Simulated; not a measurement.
# Which axis? Three views of Ge₃N₄

Ge₃N₄ (space group P6₃/m, No. 176), a = 8.056 Å and c = 3.085 Å. This is the relaxed structure, by PBEsol.

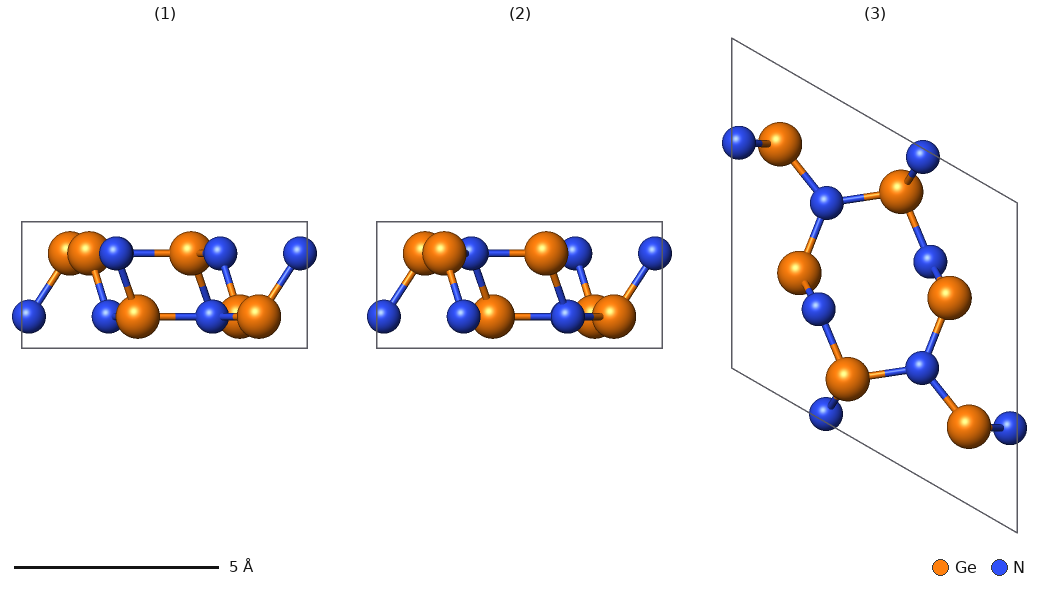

## Read from the plot

1. Which panel looks down c?

## Answers

1. Panel (3). Down c the outline of a hexagonal cell is a rhombus with angles of 60° and 120°, 8.06 Å on a side. The other two show rectangles of 6.98 by 3.08 Å, since a and b make an angle of 120° and so one of them is seen foreshortened.

Whether Ge₃N₄ takes this structure at room conditions isn't tested here.

The run (cell relaxation, PBEsol, Ge3N4, 14 atoms, k-mesh 6×6×10, cutoff 420 eV) took 28 s on 8 threads of Arm Neoverse V2, shared host.
